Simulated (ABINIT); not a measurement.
**Beyond one shot: In2S3 (R-3c)**

Aim: iterate the self-energy on In2S3 (R-3c) and follow the gap from cycle to cycle.

Program: ABINIT 10.8.3. Level of theory: PBEsol and many-body steps on it, plane waves. Results are calculated unless marked as measured.

### Step 1. The starting structure

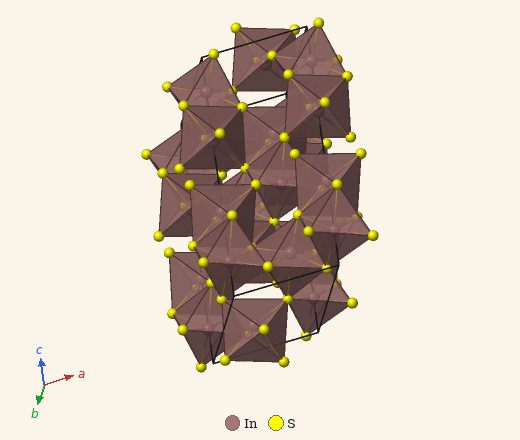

The starting structure, seen from a free direction (indium brown, sulfur yellow). This picture shows the conventional cell, with its axes. Some periodic images of atoms are drawn too.

The cell and positions come from the Crystallography Open Database and are kept as given unless a step says otherwise.

### Step 2. Empty states on the mesh, 2×2×2 mesh, 145 bands

This step: ABINIT 10.8.3; DFT, PBEsol, plane waves, norm-conserving pseudopotentials.

The sums over transitions need many empty states on a uniform mesh; this step solves for them.

File run.abi:

```
acell 3*1.0 Angstrom
rprim 
  3.280500000020 1.893997558088 5.856666666700
  -3.280500000020 1.893997558088 5.856666666700
  0.000000000000 -3.787995116177 5.856666666700
ntypat 2
znucl 49 16
natom 10
typat 1 1 1 1 2 2 2 2 2 2
xred 
  0.355000000000 0.355000000000 0.355000000000
  0.145000000000 0.145000000000 0.145000000000
  0.645000000000 0.645000000000 0.645000000000
  0.855000000000 0.855000000000 0.855000000000
  0.560000000000 0.940000000000 0.250000000000
  0.250000000000 0.560000000000 0.940000000000
  0.940000000000 0.250000000000 0.560000000000
  0.440000000000 0.060000000000 0.750000000000
  0.750000000000 0.440000000000 0.060000000000
  0.060000000000 0.750000000000 0.440000000000
pp_dirpath "pseudos"
pseudos "In.upf, S.upf"
ecut 31
ngkpt 2 2 2
nshiftk 1
shiftk 0 0 0
kptopt 1
chksymbreak 0
iscf -2
irdden 1
istwfk *1
nband 145
nbdbuf 12
tolwfr 1e-09
nstep 60
prtvol 0
indata_prefix "in"
outdata_prefix "out"
tmpdata_prefix "tmp"
```

The run is started by

```sh
$ OMP_NUM_THREADS=1 mpirun -n 4 abinit run.abi > log
```

Numbers of over 12 decimals in the logs are rounded to 6 here.

The program printed:

```text
.Version 10.8.3 of ABINIT. v10.8.2 released Aug 2026.

 Symmetries : space group R-3 c (#167); Bravais hR (rhombohedral)
[... echo of the input left out ...]
== DATASET  1 ==================================================================
-   mpi_nproc: 4, omp_nthreads: 1 (-1 if OMP is not activated)

--- !DatasetInfo
iteration_state: {dtset: 1, }
dimensions: {natom: 10, nkpt: 4, mband: 145, nsppol: 1, nspinor: 1, nspden: 1, mpw: 12219, }
cutoff_energies: {ecut:  31.0, pawecutdg:  -1.0, }
[...]
1.11184    1.12715    1.12715    1.13876    1.13876    1.15514    1.16813    1.18525
   1.18525    1.18714    1.18714    1.19408    1.19426    1.19426    1.20481    1.20481
   1.22644
 prteigrs : prtvol=0 or 1, do not print more k-points.

== END DATASET(S) ==============================================================
================================================================================

 -outvars: echo values of variables after computation  --------
            nband         145
             nkpt           4
          spgroup         167
 [... the other variables as echoed above ...]

 Calculation completed.
```

Elapsed: 2.9 min, on 4 MPI ranks of Arm Neoverse V2, shared host; peak memory 0.58 GiB; 12 min of CPU time.

This step gave:

```
gap                                                           : 0.6106 eV
k of the valence top                                          : 0.5, 0, 0
k of the conduction bottom                                    : 0, 0, 0
least direct gap                                              : 0.6857 eV
k points computed                                             : 4
lowest point of the top converged band, above the valence top : 26.26 eV
```

On this mesh the gap is 0.611 eV.

The density comes from a self-consistent run that is not shown.

### Step 3. Screening, 2×2×2 mesh, 133 bands, screening to 87.1 eV

The RPA dielectric matrix is built and inverted for each q.

This step: RPA screening on PBEsol, plane waves, norm-conserving pseudopotentials.

Changes to run.abi since step 2:

```diff
@@ -28,10 +28,11 @@
 chksymbreak 0
-iscf -2
-irdden 1
 istwfk *1
-nband 145
-nbdbuf 12
-tolwfr 1e-09
-nstep 60
-prtvol 0
+occopt 1
+irdwfk 1
+optdriver 3
+nband 133
+ecuteps 3.2
+inclvkb 2
+awtr 1
+symchi 1
 indata_prefix "in"
```

The program printed:

```text
.Version 10.8.3 of ABINIT. v10.8.2 released Aug 2026.

 Symmetries : space group R-3 c (#167); Bravais hR (rhombohedral)
[... echo of the input left out ...]
== DATASET  1 ==================================================================
-   mpi_nproc: 4, omp_nthreads: 1 (-1 if OMP is not activated)

--- !DatasetInfo
iteration_state: {dtset: 1, }
dimensions: {natom: 10, nkpt: 4, mband: 133, nsppol: 1, nspinor: 1, nspden: 1, mpw: 12219, }
cutoff_energies: {ecut:  31.0, pawecutdg:  -1.0, }
electrons: {nelect:   8.80000000E+01, charge:   0.00000000E+00, occopt:   1.00000000E+00, tsmear:   1.00000000E-02, }

 SCREENING: Calculation of the susceptibility and dielectric matrices

 Based on a program developped by R.W. Godby, V. Olevano, G. Onida, and L. Reining.
 Incorporated in ABINIT by V. Olevano, G.-M. Rignanese, and M. Torrent.
.Using double precision arithmetic ; gwpc =  8

[... cell and pseudopotentials left out ...]
--------------------------------------------------------------------------------

 ==== K-mesh for the wavefunctions ====
 Number of points in the irreducible wedge :     4
[... list of points left out ...]
 Together with 12 symmetry operations and time-reversal symmetry
 yields     8 points in the full Brillouin Zone.

 ==== Q-mesh for the screening function ====
 Number of points in the irreducible wedge :     4
[... list of points left out ...]
 Together with 12 symmetry operations and time-reversal symmetry
 yields     8 points in the full Brillouin Zone.

 setmesh: FFT mesh size selected  =    48x   48x   48
          total number of points  =       110592

 vcoul_init : cutoff-mode = AUXILIARY_FUNCTION
 q-points for optical limit:   1
     1)      0.000010    0.000020    0.000030

- screening: taking advantage of time-reversal symmetry
- Maximum band index for partially occupied states nbvw = 44
- Remaining bands to be divided among processors   nbcw = 89
- Number of bands treated by each node ~22

 Number of electrons calculated from density =   88.0000; Expected =   88.0000
 average of density, n =  0.059726
 r_s =    1.5870
 omega_plasma =   23.5743 [eV]

 calculating chi0 at frequencies [eV] :
  1    0.000000E+00    0.000000E+00
  2    0.000000E+00    2.357426E+01

--------------------------------------------------------------------------------
  q-point number  1        q = ( 0.000000, 0.000000, 0.000000) [r.l.u.]
--------------------------------------------------------------------------------
[... chi0 elements left out ...]
 For q-point:  0.000010 0.000020 0.000030
  dielectric constant =  41.4742
  dielectric constant without local fields =  43.7580

  Average fulfillment of the sum rule on Im[epsilon] for q-point    1 :     43.09  [%]
[... wings left out ...]
  q-point number  2        q = ( 0.500000, 0.000000, 0.000000) [r.l.u.]
--------------------------------------------------------------------------------
[... chi0 elements left out ...]
  Average fulfillment of the sum rule on Im[epsilon] for q-point    2 :     48.88  [%]

 [... 2 further q-points ...]
```

The job ended after 90 s (4 MPI ranks; peak memory 2.9 GiB).

Numbers from this step:

| Item | Value |
| --- | --- |
| ε∞ with local fields, on this mesh, along the program's q direction | 41.47 |
| the same without local fields | 43.76 |
| plasma frequency | 23.57 eV |
| plane waves in the screening matrix | 405 |

Local fields lower ε∞ by 5 %. On a Γ-centred mesh this coarse the value itself is usually too large, while a short band sum pulls it down.

### Step 4. G0W0

The self-energy is evaluated for the states that the input lists, and the levels follow from it, in one-shot runs by the linearised quasiparticle equation.

This step: G0W0 on PBEsol, plane waves, norm-conserving pseudopotentials.

Changes to run.abi since step 3:

```diff
@@ -31,8 +31,17 @@
 irdwfk 1
-optdriver 3
+optdriver 4
 nband 133
+gwcalctyp 0
+ecutsigx 31
+symsigma 1
+nkptgw 2
+kptgw 
+  0.5000000000 0.0000000000 0.0000000000
+  0.0000000000 0.0000000000 0.0000000000
+bdgw 
+  43 46
+  43 46
 ecuteps 3.2
-inclvkb 2
-awtr 1
-symchi 1
+irdscr 1
+ppmodel 1
 indata_prefix "in"
```

The program printed:

```text
.Version 10.8.3 of ABINIT. v10.8.2 released Aug 2026.

 Symmetries : space group R-3 c (#167); Bravais hR (rhombohedral)
[... echo of the input left out ...]
== DATASET  1 ==================================================================
-   mpi_nproc: 4, omp_nthreads: 1 (-1 if OMP is not activated)

--- !DatasetInfo
iteration_state: {dtset: 1, }
dimensions: {natom: 10, nkpt: 4, mband: 133, nsppol: 1, nspinor: 1, nspden: 1, mpw: 12219, }
cutoff_energies: {ecut:  31.0, pawecutdg:  -1.0, }
electrons: {nelect:   8.80000000E+01, charge:   0.00000000E+00, occopt:   1.00000000E+00, tsmear:   1.00000000E-02, }

 SIGMA: Calculation of the GW corrections

 Based on a program developped by R.W. Godby, V. Olevano, G. Onida, and L. Reining.
 Incorporated in ABINIT by V. Olevano, G.-M. Rignanese, and M. Torrent.
.Using double precision arithmetic ; gwpc =  8

[... cell and pseudopotentials left out ...]
--------------------------------------------------------------------------------

 ==== K-mesh for the wavefunctions ====
 Number of points in the irreducible wedge :     4
[... list of points left out ...]
 Together with 12 symmetry operations and time-reversal symmetry
 yields     8 points in the full Brillouin Zone.

 ==== Q-mesh for screening function ====
 Number of points in the irreducible wedge :     4
[... list of points left out ...]
 Together with 12 symmetry operations and time-reversal symmetry
 yields     8 points in the full Brillouin Zone.

 vcoul_init : cutoff-mode = AUXILIARY_FUNCTION
 q-points for optical limit:   1
     1)      0.000010    0.000020    0.000030
 setmesh: FFT mesh size selected  =    72x   72x   72
          total number of points  =       373248

 Number of electrons calculated from density =   88.0000; Expected =   88.0000
 average of density, n =  0.059726
 r_s =    1.5870
 omega_plasma =   23.5743 [eV]

 === KS Band Gaps ===
  >>>> For spin  1
   Minimum direct gap =   0.6855 [eV], located at k-point      :   0.0000  0.0000  0.0000
   Fundamental gap    =   0.6104 [eV], Top of valence bands at :   0.5000  0.0000  0.0000
                                       Bottom of conduction at :   0.0000  0.0000  0.0000
 SIGMA fundamental parameters:
 PLASMON POLE MODEL  1
 number of plane-waves for SigmaX                12219
 number of plane-waves for SigmaC and W            405
 number of plane-waves for wavefunctions         12219
 number of bands                                   133
 number of independent spin polarizations            1
 number of spinorial components                      1
 number of k-points in IBZ                           4
 number of q-points in IBZ                           4
 number of symmetry operations                      12
 number of k-points in BZ                            8
 number of q-points in BZ                            8
 number of frequencies for dSigma/dE                 9
 frequency step for dSigma/dE [eV]                0.25
 number of omega for Sigma on real axis              0
 max omega for Sigma on real axis  [eV]           0.00
 zcut for avoiding poles [eV]                     0.10

 EPSILON^-1 parameters (SCR file):
 dimension of the eps^-1 matrix on file            405
 dimension of the eps^-1 matrix used               405
 number of plane-waves for wavefunctions         12219
 number of bands                                   133
 number of q-points in IBZ                           4
 number of frequencies                               2
 number of real frequencies                          1
 number of imag frequencies                          1

 matrix elements of self-energy operator (all in [eV])

 Perturbative Calculation

--- !SelfEnergy_ee
iteration_state: {dtset: 1, }
kpoint     : [   0.500,    0.000,    0.000, ]
spin       : 1
KS_gap     :    2.398
QP_gap     :    2.929
Delta_QP_KS:    0.532
data: !SigmaeeData |
     Band     E0 <VxcDFT>   SigX SigC(E0)      Z dSigC/dE  Sig(E)    E-E0       E
       43   4.173 -13.255 -15.488   2.708   0.772  -0.296 -12.888   0.367   4.539
       44   4.173 -13.255 -15.488   2.708   0.772  -0.296 -12.888   0.367   4.539
       45   6.570 -12.226  -8.492  -2.605   0.797  -0.255 -11.327   0.899   7.469
       46   6.570 -12.226  -8.492  -2.605   0.797  -0.255 -11.327   0.899   7.469

--- !SelfEnergy_ee
iteration_state: {dtset: 1, }
kpoint     : [   0.000,    0.000,    0.000, ]
spin       : 1
KS_gap     :    0.685
QP_gap     :    1.325
Delta_QP_KS:    0.639
data: !SigmaeeData |
     Band     E0 <VxcDFT>   SigX SigC(E0)      Z dSigC/dE  Sig(E)    E-E0       E
       43   4.098 -13.116 -15.484   2.762   0.770  -0.298 -12.812   0.303   4.401
       44   4.098 -13.116 -15.484   2.762   0.770  -0.298 -12.812   0.303   4.401
       45   4.783 -12.975  -9.150  -2.647   0.800  -0.250 -12.033   0.943   5.726
       46   6.558 -12.534  -9.099  -2.370   0.790  -0.266 -11.693   0.841   7.399

== END DATASET(S) ==============================================================
================================================================================

 -outvars: echo values of variables after computation  --------
           etotal      0.0000000000E+00
            nband         133
             nkpt           4
          spgroup         167
 [... the other variables as echoed above ...]

 Calculation completed.
```

Elapsed: 14 s, on 4 MPI ranks; peak memory 2 GiB; 57 s of CPU time.

This step gave:

| Quantity | Value |
| --- | --- |
| G0W0 gap on the points computed | 1.187 eV |
| starting gap on the mesh | 0.6106 eV |
| k of the valence top | 0.5, 0, 0 |
| k of the conduction bottom | 0, 0, 0 |
| Z at the valence top | 0.772 |
| Z at the conduction bottom | 0.8 |
| least direct G0W0 gap on the computed points | 1.325 eV |

The gap on the mesh goes from 0.61 eV to 1.19 eV, a correction of +0.58 eV.

### Step 5. Self-consistent COHSEX, cycle 1

This step: self-consistent COHSEX on PBEsol, plane waves, norm-conserving pseudopotentials.

Changes to run.abi since step 4:

```diff
@@ -33,15 +33,18 @@
 nband 133
-gwcalctyp 0
+gwcalctyp 27
 ecutsigx 31
-symsigma 1
-nkptgw 2
+symsigma 0
+nkptgw 4
 kptgw 
+  0.0000000000 0.0000000000 0.0000000000
   0.5000000000 0.0000000000 0.0000000000
-  0.0000000000 0.0000000000 0.0000000000
+  0.5000000000 0.5000000000 0.0000000000
+  0.5000000000 0.5000000000 0.5000000000
 bdgw 
-  43 46
-  43 46
+  27 54
+  27 54
+  27 54
+  27 54
 ecuteps 3.2
 irdscr 1
-ppmodel 1
 indata_prefix "in"
```

The program printed:

```text
.Version 10.8.3 of ABINIT. v10.8.2 released Aug 2026.

 Symmetries : space group R-3 c (#167); Bravais hR (rhombohedral)
[... echo of the input left out ...]
== DATASET  1 ==================================================================
-   mpi_nproc: 4, omp_nthreads: 1 (-1 if OMP is not activated)

--- !DatasetInfo
iteration_state: {dtset: 1, }
dimensions: {natom: 10, nkpt: 4, mband: 133, nsppol: 1, nspinor: 1, nspden: 1, mpw: 12219, }
cutoff_energies: {ecut:  31.0, pawecutdg:  -1.0, }
electrons: {nelect:   8.80000000E+01, charge:   0.00000000E+00, occopt:   1.00000000E+00, tsmear:   1.00000000E-02, }

 SIGMA: Calculation of the GW corrections

 Based on a program developped by R.W. Godby, V. Olevano, G. Onida, and L. Reining.
 Incorporated in ABINIT by V. Olevano, G.-M. Rignanese, and M. Torrent.
.Using double precision arithmetic ; gwpc =  8

[... cell and pseudopotentials left out ...]
--------------------------------------------------------------------------------

 ==== K-mesh for the wavefunctions ====
 Number of points in the irreducible wedge :     4
[... list of points left out ...]
 Together with 12 symmetry operations and time-reversal symmetry
 yields     8 points in the full Brillouin Zone.

 ==== Q-mesh for screening function ====
 Number of points in the irreducible wedge :     4
[... list of points left out ...]
 Together with 12 symmetry operations and time-reversal symmetry
 yields     8 points in the full Brillouin Zone.

 vcoul_init : cutoff-mode = AUXILIARY_FUNCTION
 q-points for optical limit:   1
     1)      0.000010    0.000020    0.000030
 setmesh: FFT mesh size selected  =    72x   72x   72
          total number of points  =       373248

 Number of electrons calculated from density =   88.0000; Expected =   88.0000
[...]
--- !SelfEnergy_ee
iteration_state: {dtset: 1, }
kpoint     : [   0.500,    0.500,    0.000, ]
spin       : 1
KS_gap     :    2.754
QP_gap     :    3.557
Delta_QP_KS:    0.802
data: !SigmaeeData |
     Band     E_DFT   <VxcDFT>   E(N-1)  <Hhartree>   SigX  SigC[E(N-1)]    Z     dSigC/dE  Sig[E(N)]  DeltaE  E(N)_pert E(N)_diago
[...]
--- !SelfEnergy_ee
iteration_state: {dtset: 1, }
kpoint     : [   0.500,    0.500,    0.500, ]
spin       : 1
KS_gap     :    2.353
QP_gap     :    3.234
Delta_QP_KS:    0.880
data: !SigmaeeData |
     Band     E_DFT   <VxcDFT>   E(N-1)  <Hhartree>   SigX  SigC[E(N-1)]    Z     dSigC/dE  Sig[E(N)]  DeltaE  E(N)_pert E(N)_diago
[...]
53    10.419   -11.519    10.419    21.938    -6.837    -5.180     1.000     0.000   -12.017    -0.498     9.922     9.928
       54    10.419   -11.519    10.419    21.938    -6.837    -5.176     1.000     0.000   -12.013    -0.494     9.925     9.928

 New Fermi energy :        1.217296E-01 Ha ,    3.312430E+00 eV

 === QP Band Gaps ===
  >>>> For spin  1
   Minimum direct gap =   1.5450 [eV], located at k-point      :   0.0000  0.0000  0.0000
   Fundamental gap    =   1.4199 [eV], Top of valence bands at :   0.5000  0.0000  0.0000
                                       Bottom of conduction at :   0.0000  0.0000  0.0000

 writing QP data on file : out_QPS

 Convergence of QP corrections
 >>>>> For spin  1 <<<<<
.  kptgw no:  1; Maximum DeltaE = (   0.000   0.000) for band index:  1
.  kptgw no:  2; Maximum DeltaE = (  -2.002   0.000) for band index:  2
.  kptgw no:  3; Maximum DeltaE = (  -1.953   0.000) for band index:  1
.  kptgw no:  4; Maximum DeltaE = (  -1.815   0.000) for band index:  1

== END DATASET(S) ==============================================================
================================================================================

 -outvars: echo values of variables after computation  --------
           etotal      0.0000000000E+00
            nband         133
             nkpt           4
          spgroup         167
 [... the other variables as echoed above ...]

 Calculation completed.
```

Wall time 73 s (4 MPI ranks); peak memory 4.5 GiB.

This step gave:

```yaml
quasiparticle_gap_on_the_mesh: 1.420 eV
gap_of_the_density_functional_on_the_mesh: 0.6106 eV
k_of_the_valence_top: 0.5, 0, 0
k_of_the_conduction_bottom: 0, 0, 0
z_at_the_valence_top: 1
z_at_the_conduction_bottom: 1
least_direct_quasiparticle_gap_on_the_computed_points: 1.545 eV
```

Against G0W0 in ABINIT (2×2×2 mesh, 133 bands, screening to 87.1 eV, Godby-Needs plasmon pole), the gap moves by +0.233 eV.

(Continued in part 2 of 3.)

[Paths, hosts, dates, memory and timing lines, banners, echoed tables and standing remarks are left out of the program output.]

[Logs are printed without paths, hosts, clocks, repeated set-up lines and the standing remarks that a program may print on its own settings, such as how far it seeks lower states.]

[Runs of the session that timed out or met a known fault of the program may be left out.]

[Hosts, paths, dates, database ids (printed as entryN), source tags and the programs' standing remarks are cut or masked in the printed files.]

[G0W0 gaps are taken among the corrected bands and points alone; a level outside them can change the order at an edge.]

[Where the unnamed code stands beside ABINIT at settings called matched, ABINIT's density can come from a denser mesh and the files from another edition; pairs whose starting gaps differed by over 0.03 eV were left out, so agreement reads better than it is.]
